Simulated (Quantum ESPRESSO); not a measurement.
# Zone-centre vibrations of AgCl

AgCl, cubic, space group Fm3̄m (No. 225); a = 5.447 Å. The modes were computed with PBEsol in Quantum ESPRESSO, at the computed lattice constants. Each line is drawn with a width of 4 cm⁻¹, chosen for the plot; the lines are those of transverse modes, and the longitudinal ones of polar modes lie higher.

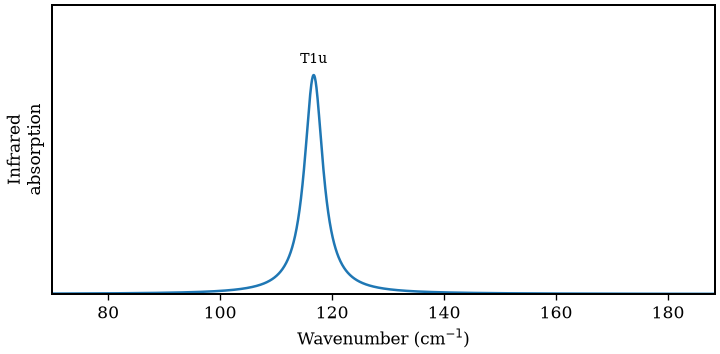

With two atoms in the primitive cell there are 3 optical modes. The two transverse ones lie at 116.7 cm⁻¹; the longitudinal one is lifted by its electric field.

Wall times in the study that this comes from, which may hold more runs than are used here (PBEsol, AgCl, 2 atoms, k-mesh 8×8×8, cutoff 82 Ry), on shared hosts:

| program | run | hardware | wall time |
| --- | --- | --- | --- |
| Quantum ESPRESSO's pw.x | SCF | 4 MPI ranks of Intel Xeon at 2.70GHz | 10 s |
| Quantum ESPRESSO's ph.x | phonons by linear response | 4 MPI ranks of Intel Xeon at 2.70GHz | 4.6 min |
| Quantum ESPRESSO's dynmat.x | zone-centre modes, IR and Raman | 1 thread of Intel Xeon at 2.70GHz | 0.72 s |

Each time is that of one step. Some steps read the files of earlier runs, which need not all be listed here.

[This study's Quantum ESPRESSO runs used version 7.5.]
